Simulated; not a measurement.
## ReW$_{15}$S$_{32}$ (charge +1): single-point calculation (part 1 of 3)

The run: single-point calculation of ReW$_{15}$S$_{32}$ (defect cell, 48 atoms in the cell, total charge +1). Method and program: DFT, PBE, dispersion d3bj, plane waves, PAW, Ueff = -5 eV on W d, spin-polarised.

The structure derives from a Materials Project entry. Some settings of this run were made unusual or wrong on purpose.

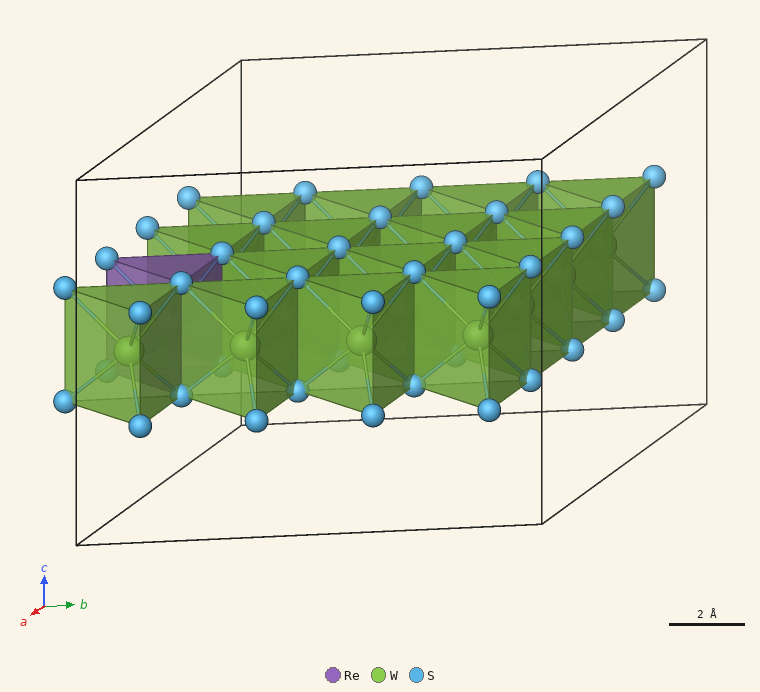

The structure (polyhedral view of the cell of the calculation, with the vacuum cut short, seen slightly off an axis; polyhedra are completed across the faces of the cell). An atom can appear more than once, as a periodic image.

The input
```yaml
crystal:
  lattice:
    - [6.3194333884, -10.9455797038, 0.0]
    - [6.3194333884, 10.9455797038, 0.0]
    - [0.0, 0.0, 16.939467192]
  atoms:
    - { symbol: Re, position: [0.6666666667, 0.0833333333, 0.0], spin: 2.0 }
    - { symbol: W, position: [0.4169289639, 0.08336243, 0.0] }
    - { symbol: W, position: [0.1665127541, 0.0830255083, 0.0] }
    - { symbol: W, position: [0.9164334662, 0.08336243, 0.0] }
    - { symbol: W, position: [0.66663757, 0.3330710361, 0.0] }
    - { symbol: W, position: [0.4167001882, 0.3332998118, 0.0] }
    - { symbol: W, position: [0.1665996237, 0.3332998118, 0.0] }
    - { symbol: W, position: [0.9164334662, 0.3330710361, 0.0] }
    - { symbol: W, position: [0.6669744917, 0.5834872459, 0.0] }
    - { symbol: W, position: [0.4167001882, 0.5834003763, 0.0] }
    - { symbol: W, position: [0.1665127541, 0.5834872459, 0.0] }
    - { symbol: W, position: [0.9166493364, 0.5832986729, 0.0] }
    - { symbol: W, position: [0.66663757, 0.8335665338, 0.0] }
    - { symbol: W, position: [0.4169289639, 0.8335665338, 0.0] }
    - { symbol: W, position: [0.1667013271, 0.8333506636, 0.0] }
    - { symbol: W, position: [0.9166493364, 0.8333506636, 0.0] }
    - { symbol: S, position: [0.831820277, 0.1659101385, 0.9076086091] }
    - { symbol: S, position: [0.5840898615, 0.1659101385, 0.9076086091] }
    - { symbol: S, position: [0.3334215953, 0.1666513325, 0.9069302] }
    - { symbol: S, position: [0.0832297372, 0.1666513325, 0.9069302] }
    - { symbol: S, position: [0.8332732821, 0.4165465641, 0.9068227056] }
    - { symbol: S, position: [0.5833486675, 0.4165784047, 0.9069302] }
    - { symbol: S, position: [0.3333333333, 0.4166666667, 0.9069227123] }
    - { symbol: S, position: [0.0832297372, 0.4165784047, 0.9069302] }
    - { symbol: S, position: [0.8334382837, 0.6667191418, 0.9068527789] }
    - { symbol: S, position: [0.5833486675, 0.6667702628, 0.9069302] }
    - { symbol: S, position: [0.3334215953, 0.6667702628, 0.9069302] }
    - { symbol: S, position: [0.0832808582, 0.6667191418, 0.9068527789] }
    - { symbol: S, position: [0.8332732821, 0.9167267179, 0.9068227056] }
    - { symbol: S, position: [0.5840898615, 0.918179723, 0.9076086091] }
    - { symbol: S, position: [0.3334534359, 0.9167267179, 0.9068227056] }
    - { symbol: S, position: [0.0832808582, 0.9165617163, 0.9068527789] }
    - { symbol: S, position: [0.831820277, 0.1659101385, 0.0923913909] }
    - { symbol: S, position: [0.5840898615, 0.1659101385, 0.0923913909] }
    - { symbol: S, position: [0.3334215953, 0.1666513325, 0.0930698] }
    - { symbol: S, position: [0.0832297372, 0.1666513325, 0.0930698] }
    - { symbol: S, position: [0.8332732821, 0.4165465641, 0.0931772944] }
    - { symbol: S, position: [0.5833486675, 0.4165784047, 0.0930698] }
    - { symbol: S, position: [0.3333333333, 0.4166666667, 0.0930772877] }
    - { symbol: S, position: [0.0832297372, 0.4165784047, 0.0930698] }
    - { symbol: S, position: [0.8334382837, 0.6667191418, 0.0931472211] }
    - { symbol: S, position: [0.5833486675, 0.6667702628, 0.0930698] }
    - { symbol: S, position: [0.3334215953, 0.6667702628, 0.0930698] }
    - { symbol: S, position: [0.0832808582, 0.6667191418, 0.0931472211] }
    - { symbol: S, position: [0.8332732821, 0.9167267179, 0.0931772944] }
    - { symbol: S, position: [0.5840898615, 0.918179723, 0.0923913909] }
    - { symbol: S, position: [0.3334534359, 0.9167267179, 0.0931772944] }
    - { symbol: S, position: [0.0832808582, 0.9165617163, 0.0931472211] }
  host:
    lattice:
      - [3.1597166942, 0.0, 0.0]
      - [-1.5798583471, 2.7363949259, 0.0]
      - [0.0, 0.0, 16.939467192]
    atoms:
      - { symbol: W, position: [0.3333333333, 0.6666666667, 0.0] }
      - { symbol: S, position: [0.6666666667, 0.3333333333, 0.9069626205] }
      - { symbol: S, position: [0.6666666667, 0.3333333333, 0.0930373795] }
total_charge: 1
basis:
  ecutwfc: 420
  xc_grid: 2
kpoints:
  mp_grid: { grid: [2, 2, 2], shift: [0.0, 0.0, 0.0] }
hamiltonian:
  xc: pbe
  dispersion: d3bj
  hubbard: { sites: [{ species: W, l: d, u_eff: -5.0 }] }
scf:
  occupations: { method: gaussian, width: 0.01 }
  max_iter: 75
output:
  forces: true
  eigenvalues: true
magnetization:
  spin_polarized: true
```

Command:
```bash
dft run input.yaml --threads 4 --pin off --max-ram 10240MiB --backend cpu --events-out ev --progress --plain --runs-dir out
```

Log
```
Re: projections on atomic orbitals take those of the free atom [Kr 4d10 4f14] 5s2 5p6 5d5 6s2, of charge +0.00 (hamiltonian.pseudopotentials.projection_atoms); the dataset's partial waves leave at most 7.1e-5 of an orbital's norm unspanned inside its sphere
W: projections on atomic orbitals take those of the free atom [Kr 4d10 4f14] 5s2 5p6 5d4 6s2, of charge +0.00 (hamiltonian.pseudopotentials.projection_atoms); the dataset's partial waves leave at most 6.5e-5 of an orbital's norm unspanned inside its sphere
S: projections on atomic orbitals take those of the free atom [Ne] 3s2 3p4, of charge +0.00 (hamiltonian.pseudopotentials.projection_atoms); the dataset's partial waves leave at most 1.6e-7 of an orbital's norm unspanned inside its sphere
Engine: dft, x86_64-unknown-linux-gnu
Pseudopotentials: kind: paw
Pseudopotential: Re, paw, valence charge 15, recommended cutoff 420 eV (normal), Re.paw
Pseudopotential: W, paw, valence charge 14, recommended cutoff 420 eV (normal), W.paw
Pseudopotential: S, paw, valence charge 6, recommended cutoff 420 eV (normal), S.paw
Functional definition: PBE
  parameter kappa = 0.804
  parameter beta = 0.06672455060314922
  exchange = pbe_x(kappa = kappa, mu = beta*pi^2/3)
  correlation = pbe_c(beta = beta)
Crystal: 48 atoms, lattice volume = 2343.401 Å³
Basis set: ecut = 420 eV, 45813 PW (Γ), exchange–correlation on 180×180×240 points (8 copies of the dense FFT grid, shifted against one another)
Bands: 257, of which v1, the nominal top of the filled ones, is band 208 counted from 1 (207 counted from 0)
Symmetry: 12 space group operations
Space group: P-6m2 (ITA 187), of the structure as read, at distance tolerance 1.3e-4 Å
Magnetic group: BNS 187.209 (UNI 1439), of the structure as read, at distance tolerance 1.3e-4 Å
k-points: 4 of 8
Non-local potential: Re, projectors of the file, l = 0: 3, l = 1: 2, l = 2: 2, l = 3: 1
Non-local potential: W, projectors of the file, l = 0: 3, l = 1: 2, l = 2: 2, l = 3: 1
Non-local potential: S, projectors of the file, l = 0: 2, l = 1: 2, l = 2: 2
PAW form: soft (Blöchl's): semilocal exchange-correlation on the pseudo side does not see the compensation charge
PAW one-centre angular grid: Re, 590 points (default); XC on 64 Gauss nodes
PAW one-centre angular grid: W, 590 points (default); XC on 64 Gauss nodes
PAW one-centre angular grid: S, 110 points (default); XC on 64 Gauss nodes
Initial density: superposition of atomic densities (neutral atoms scaled as one to the charged cell's electrons: chi_scale 0, normalization atom)
Starting moments: Σ|m| = 2 μB on 1 of 48 sites
Initial wavefunctions: pseudopotential atomic-orbital guess
Functional: x = pbe(κ = 0.804, μ = 0.2195149727645171), c = pbe(β = 0.06672455060314922)
SCF iter   1: F=—  HF=-195665.465665 eV  |F-HF|=—  |Δ(HF+E_count)|=         —  Δρ=1.56e-2 (↑1.56e-2 ↓1.35e-2)  dr2=2.96e1  dr2_m=1.23e0  M=0.000 μB ∫|m|=0.859 μB  β_m=0.30  ethr=3.10e-3  ⟨swp⟩=8.5  Hψ=10977  notcnv=0  defer=16
preconditioner: auto → Resta (q_TF=auto, 2.045 Å⁻¹)  ε∞=3.4  [insulator: Δε(μ)=1.668 eV  Ē_g=8.422 eV  σ=0.010 eV  W_gap=1.00  n_scr=316 (ndim 8)  ℏωp=13.0 eV  f_vac=0.598  D(μ)=0.00/eV (n_scr^D=0)  ε∞_Penn≈3.4  vacuum switching on, ρ_ref=5.1e-3 e/Å³]
spin=Collinear: Resta preconditioning applied to the charge; magnetization (m = ρ↑ − ρ↓) channel mixes plain (no charge-response kernel on spin).
SCF iter   2: F=—  HF=-195658.467242 eV  |F-HF|=—  |Δ(HF+E_count)|=    7.00e0  Δρ=1.10e-2 (↑1.05e-2 ↓1.10e-2)  dr2=1.08e1  dr2_m=6.53e-1  M=0.000 μB ∫|m|=0.710 μB  β_m=0.30  ethr=3.10e-3  ⟨swp⟩=2.2  Hψ=3014  notcnv=0  defer=338
SCF iter   3: F=—  HF=-195655.333556 eV  |F-HF|=—  |Δ(HF+E_count)|=    3.13e0  Δρ=7.02e-3 (↑7.02e-3 ↓5.48e-3)  dr2=2.62e0  dr2_m=3.68e-1  M=0.000 μB ∫|m|=0.567 μB  β_m=0.30  ethr=2.59e-3  ⟨swp⟩=3.0  Hψ=2700  notcnv=0  defer=338
SCF iter   4: F=—  HF=-195654.518197 eV  |F-HF|=—  |Δ(HF+E_count)|=   8.15e-1  Δρ=3.93e-3 (↑3.52e-3 ↓3.93e-3)  dr2=3.42e-1  dr2_m=2.00e-1  M=0.000 μB ∫|m|=0.464 μB  β_m=0.30  ethr=6.30e-4  ⟨swp⟩=2.8  Hψ=3158  notcnv=0  defer=340
SCF iter   5: F=—  HF=-195654.348700 eV  |F-HF|=—  |Δ(HF+E_count)|=   1.69e-1  Δρ=2.62e-3 (↑2.61e-3 ↓2.62e-3)  dr2=1.34e-1  dr2_m=1.14e-1  M=0.000 μB ∫|m|=0.373 μB  β_m=0.30  ethr=8.22e-5  ⟨swp⟩=3.5  Hψ=3001  notcnv=0  defer=338
SCF iter   6: F=—  HF=-195654.282824 eV  |F-HF|=—  |Δ(HF+E_count)|=   6.59e-2  Δρ=1.78e-3 (↑1.78e-3 ↓1.75e-3)  dr2=1.49e-2  dr2_m=6.46e-2  M=0.000 μB ∫|m|=0.302 μB  β_m=0.30  ethr=3.23e-5  ⟨swp⟩=3.0  Hψ=2972  notcnv=0  defer=338
SCF iter   7: F=—  HF=-195654.255347 eV  |F-HF|=—  |Δ(HF+E_count)|=   2.75e-2  Δρ=1.37e-3 (↑1.31e-3 ↓1.37e-3)  dr2=1.01e-2  dr2_m=3.69e-2  M=0.000 μB ∫|m|=0.248 μB  β_m=0.30  ethr=3.59e-6  ⟨swp⟩=3.0  Hψ=3516  notcnv=0  defer=338
Mixer restart at iter 7: flushing history
spin-set hold released at iteration 7 (site moments contracting): the magnetisation degrees of freedom join the quasi-Newton model from the next iteration; the mixer history was flushed
SCF iter   8: F=—  HF=-195654.246137 eV  |F-HF|=—  |Δ(HF+E_count)|=   9.21e-3  Δρ=1.02e-3 (↑1.02e-3 ↓1.02e-3)  dr2=5.58e-3  dr2_m=2.14e-2  M=0.000 μB ∫|m|=0.203 μB  β_m=0.65  ethr=2.43e-6  ⟨swp⟩=2.0  Hψ=2550  notcnv=0  defer=338
SCF iter   9: F=—  HF=-195654.244659 eV  |F-HF|=—  |Δ(HF+E_count)|=   1.48e-3  Δρ=3.69e-4 (↑1.96e-4 ↓3.69e-4)  dr2=1.89e-2  dr2_m=4.88e-4  M=0.000 μB ∫|m|=0.056 μB  β_m=0.50  ethr=1.34e-6  ⟨swp⟩=3.2  Hψ=3936  notcnv=0  defer=338
SCF iter  10: F=—  HF=-195654.242587 eV  |F-HF|=—  |Δ(HF+E_count)|=   2.07e-3  Δρ=1.41e-4 (↑1.41e-4 ↓1.16e-4)  dr2=3.70e-4  dr2_m=3.19e-4  M=0.000 μB ∫|m|=0.048 μB  β_m=0.75  ethr=1.34e-6  ⟨swp⟩=3.0  Hψ=3482  notcnv=0  defer=338
SCF iter  11: F=—  HF=-195654.242923 eV  |F-HF|=—  |Δ(HF+E_count)|=   3.35e-4  Δρ=6.05e-5 (↑5.45e-5 ↓6.05e-5)  dr2=5.30e-4  dr2_m=3.17e-5  M=0.000 μB ∫|m|=0.016 μB  β_m=0.63  ethr=8.89e-8  ⟨swp⟩=3.0  Hψ=4207  notcnv=0  defer=338
SCF iter  12: F=—  HF=-195654.242876 eV  |F-HF|=—  |Δ(HF+E_count)|=   4.67e-5  Δρ=2.69e-5 (↑2.69e-5 ↓2.12e-5)  dr2=6.47e-5  dr2_m=7.41e-6  M=0.000 μB ∫|m|=0.009 μB  β_m=0.60  ethr=8.89e-8  ⟨swp⟩=2.0  Hψ=2758  notcnv=0  defer=338
SCF iter  13: F=—  HF=-195654.242881 eV  |F-HF|=—  |Δ(HF+E_count)|=   5.10e-6  Δρ=1.53e-5 (↑9.20e-6 ↓1.53e-5)  dr2=3.29e-5  dr2_m=1.22e-6  M=0.000 μB ∫|m|=0.004 μB  β_m=0.50  ethr=1.56e-8  ⟨swp⟩=2.2  Hψ=3459  notcnv=0  defer=338
SCF iter  14: F=—  HF=-195654.242879 eV  |F-HF|=—  |Δ(HF+E_count)|=   2.29e-6  Δρ=5.14e-6 (↑5.14e-6 ↓4.45e-6)  dr2=5.05e-7  dr2_m=3.74e-7  M=0.000 μB ∫|m|=0.002 μB  β_m=0.60  ethr=7.90e-9  ⟨swp⟩=2.0  Hψ=2843  notcnv=0  defer=338
SCF iter  15: F=—  HF=-195654.242879 eV  |F-HF|=—  |Δ(HF+E_count)|=   5.82e-7  Δρ=1.71e-6 (↑1.70e-6 ↓1.71e-6)  dr2=2.69e-7  dr2_m=4.23e-8  M=0.000 μB ∫|m|=0.001 μB  β_m=0.56  ethr=1.21e-10  ⟨swp⟩=3.0  Hψ=4516  notcnv=0  defer=338
iter 16 did not close the SCF: its close was put off for a magnetic moment that had not settled (scf_convergence_deferred on its scf_iter line)
SCF iter  16: F=-195654.242879 eV  HF=-195654.242879 eV  |F-HF|=5.41e-8  |Δ(HF+E_count)|=   6.30e-8  Δρ=7.85e-7 (↑7.85e-7 ↓7.29e-7)  dr2=7.04e-8  dr2_m=6.37e-9  M=0.000 μB ∫|m|=0.000 μB  β_m=0.51  ethr=2.40e-11  ⟨swp⟩=13.6  Hψ=11430  notcnv=0
iter 17 did not close the SCF: its close was put off for a magnetic moment that had not settled (scf_convergence_deferred on its scf_iter line)
SCF iter  17: F=-195654.242879 eV  HF=-195654.242879 eV  |F-HF|=9.31e-10  |Δ(HF+E_count)|=   5.36e-9  Δρ=3.43e-7 (↑3.21e-7 ↓3.43e-7)  dr2=4.72e-9  dr2_m=1.66e-9  M=0.000 μB ∫|m|=0.000 μB  β_m=0.53  ethr=1.69e-11  ⟨swp⟩=2.0  Hψ=5069  notcnv=0
SCF iter  18: F=-195654.242879 eV  HF=-195654.242879 eV  |F-HF|=0.00e0  |Δ(HF+E_count)|=   4.25e-9  Δρ=1.68e-7 (↑1.68e-7 ↓1.54e-7)  dr2=1.35e-9  dr2_m=3.96e-10  M=0.000 μB ∫|m|=0.000 μB  ethr=1.13e-12  ⟨swp⟩=1.0  Hψ=5499  notcnv=0
SCF 1 converged in 18 iterations: F = -195654.242879 eV  dr2 = 1.35e-9
  greatest PAW one-centre occupation: 1.000 electrons in one spin orbital (limit 2), on the Re atom at site 0 (counted from 0), in its partial waves of l = 0
```

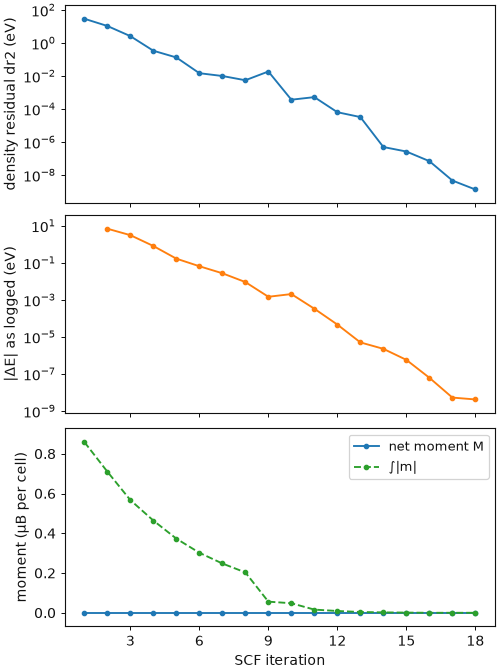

Convergence of the self-consistent field: density residual dr2, size of the energy change and magnetic moment against the SCF iteration. The residual comes down, with one marked jump up, by a factor of about 3, at step 9. The net moment stays at 0.0 μB per cell, and ∫|m| falls to zero.

```
WARN: the starting moments were not kept: the SCF closed with an absolute magnetisation of 6.6e-5 μB, where they sum to 2 μB in size (1 site). That is at most 0.1 of that sum. Measured as dr2_m measures the in/out step, that magnetisation stands 9.8e-11 eV from none, at or under the dr2_threshold of 1.0e-7 eV: it is no larger than a step whose dr2_m would equal this threshold. The system may hold no moment; this SCF shows only that its start led to no more than that. To try another start: raise the starting moments (crystal.atoms[].spin, magnetization.per_species, magnetization.initial_magnetization, or on a non-collinear deck that types none of these the spinor_matrix: blocks that start its atoms; where the total moment is fixed, keep their sum and leave initial_magnetization as it is; typed ones take the place of any that the run laid by itself, positive ones on a crystal's lanthanoids without a Hubbard term where scf.initial_density.shell_occupations: [] is typed) or, if the notice of its spin-set hold's release reads "site moments contracting" or "site moments show no strong build", lengthen the hold (scf.mixing.spin_hold: { on: { confirm: 4 } }). Each may lead to a state that holds a moment. A second SCF, from the converged charge density, with the starting moments and any scf.initial_density.shell_occupations laid on it anew, would have followed, and was not run: the deck does not ask for one (magnetization.retry_lost_moments is false, the default). To let it run, set magnetization.retry_lost_moments: true and run the deck again, where that key's refused combinations let it; where memory then withholds it, that run's warning says so.
SCF converged after 18 iterations
the last check of whether an eigenvalue changes by more than its tolerance under the output density was not made (no_room)
Magnetization: 0.0000 μB (208.0000 up, 208.0000 down)
Absolute magnetization: 0.0001 μB (∫|ρ↑−ρ↓|, with the PAW one-centre terms)
Spin contamination: 0.0000 ħ² per cell (⟨S²⟩ above its minimum at these occupations)
Per-site moments (μB) at R_I (Å): [(7.958483256499107e-6, 0.9863152126786395), (-3.3856379830822025e-7, 0.9931993647080728), (-7.752785433661492e-8, 0.9942444077689844), (-3.385637982849492e-7, 0.9931993647080728), (-3.3856379827451114e-7, 0.9931993647080727), (-1.0594370994629843e-7, 0.9945211086789846), (-1.0594370991896098e-7, 0.9945211086789846), (-3.3856379828854283e-7, 0.9931993647080722), (-7.752785420596522e-8, 0.9942444077689844), (-1.059437099218844e-7, 0.9945211086789845), (-7.752785419691773e-8, 0.9942444077689849), (-1.543288200839917e-7, 0.9948171636858654), (-3.385637982868184e-7, 0.9931993647080719), (-3.38563798314854e-7, 0.9931993647080728), (-1.5432882013347697e-7, 0.9948171636858651), (-1.5432882012607298e-7, 0.9948171636858651), (-9.096745653810075e-7, 0.9863152126786401), (-9.096745653803956e-7, 0.98631521267864), (-1.1133711276549992e-7, 0.9945211086789846), (-1.113371127652302e-7, 0.9945211086789846), (4.2501098270891177e-7, 0.9949691576405534), (-1.1133711274843378e-7, 0.994521108678985), (-3.325798816205466e-8, 0.9948464591904527), (-1.1133711273621112e-7, 0.9945211086789848), (5.268894428132105e-8, 0.9942444077689844), (-1.1133711277889354e-7, 0.994521108678985), (-1.1133711276145085e-7, 0.9945211086789845), (5.268894426374435e-8, 0.9942444077689849), (4.2501098268880384e-7, 0.9949691576405534), (-9.096745653985903e-7, 0.9863152126786401), (4.2501098267274753e-7, 0.9949691576405533), (5.2688944242593364e-8, 0.9942444077689844), (-9.096745654799351e-7, 0.9863152126786395), (-9.096745654673293e-7, 0.9863152126786395), (-1.1133711288838192e-7, 0.9945211086789848), (-1.1133711286671177e-7, 0.9945211086789848), (4.2501098261423296e-7, 0.9949691576405534), (-1.1133711283543677e-7, 0.9945211086789851), (-3.3257988230813006e-8, 0.9948464591904526), (-1.1133711283524445e-7, 0.994521108678985), (5.268894422588757e-8, 0.9942444077689846), (-1.1133711282013282e-7, 0.9945211086789851), (-1.113371128002599e-7, 0.9945211086789848), (5.2688944217655166e-8, 0.9942444077689849), (4.250109825504272e-7, 0.9949691576405534), (-9.09674565496508e-7, 0.9863152126786395), (4.250109825574075e-7, 0.9949691576405533), (5.268894415282954e-8, 0.9942444077689846)]
Free energy (F): -195654.242879 eV
Harris-Foulkes:  -195654.242879 eV  (|F-HF|=0.00e0)
Internal energy: -195654.242879 eV  (E = F + TS)
E sigma→0 (E₀):  -195654.242879 eV
Fermi energy:    0.710361 eV
--- Per-component energies (eV) ---
  E_band       = -7712.979279
  E_kinetic    = 10733.537810
  E_local      = -201034.485381  (includes V_loc(G=0)·N_el)
  E_nonlocal   = 965.051186
  E_hartree    = 95246.544610
  E_xc         = -7519.536144
  E_vxc        = -6689.782284  (∫ρ·V_xc dr)
  E_hubbard    = -93.409950  (on-site DFT+U / exact-exchange correction)
  E_vhub       = -1.697067  (the Hubbard potential's part of the band-sum identity)
  E_paw        = -156305.676643  (= ΣΔE_a)
  E_vpaw       = -2178.700922  (= ΣTr[D̂ρ^β])
  E_aug_tail   = -0.000997  (compensation charges beyond the density's cutoff)
  E_ewald      = 62368.607184
  E_disp       = -14.874554  (pairwise vdW)
  E_smearing   = -0.000000  (= −TS)
  E_closure    = 0.000000  (closes the sum)
  E_deformation_potential = 6.475347  (in the stress; not in F)
  Σ components = -195654.242879   (vs F -195654.242879, Δ=0.00e0)
```

Run time: the run behind this (48 atoms in its input) took 2.5 min of wall time on 4 threads of Intel Xeon Platinum 8488C (Sapphire Rapids), with a peak memory of 8.4 GiB. The machine was shared, and the program was a development build.
